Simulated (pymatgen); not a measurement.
# X-ray and neutron powder patterns of CuRh₂O₄

CuRh₂O₄ in the tetragonal space group I4₁/amd, with a = 6.176 Å and c = 7.901 Å. Both patterns were computed from this one structure by kinematic theory, for Mo Kα₁ radiation (0.7093 Å) and neutrons of 2.0775 Å (nuclear scattering alone). The axis Q = 4π sin θ/λ doesn’t depend on the wavelength, so lines of the same planes stand at the same place.

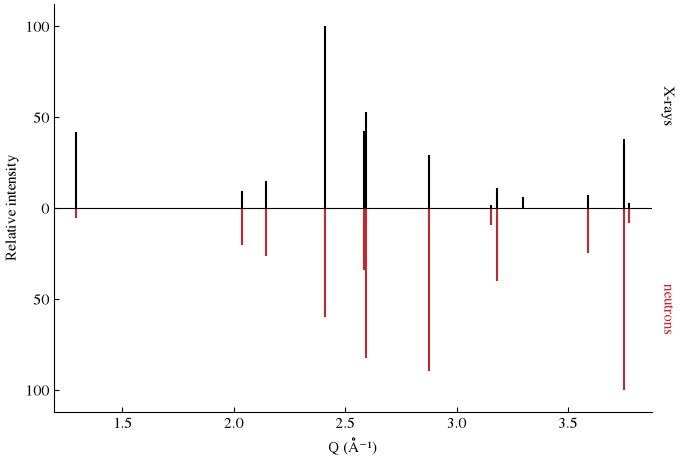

In the range that both cover, (211) (d = 2.607 Å) is the strongest line with X-rays and (321) (d = 1.674 Å) with neutrons. (321) goes from 38 % with X-rays to 100 % with neutrons. (211) goes from 100 % with X-rays to 60 % with neutrons. X-rays scatter from electrons, so Rh with 45 of them outweighs O with 8, and the atoms' scattering falls off towards high Q. Neutrons scatter from nuclei, without such a fall-off, and with scattering lengths that have nothing to do with the number of electrons: 5.9 fm for Rh, 7.7 fm for Cu and 5.8 fm for O. The X-ray pattern was computed with the atoms at rest, the neutron pattern with B factors of 0.8 to 1.6 Å². Both patterns are scaled to their strongest line in the range shown; lines under about 0.5 % are missing.

Measured cost of the runs behind these results (pymatgen, CuRh2O4), all on 1 thread of Intel Xeon Platinum 8375C at 2.90GHz (Ice Lake), shared host:

| run | wall time |
| --- | --- |
| X-ray powder pattern | 2.4 s |
| neutron powder pattern | 2.8 s |
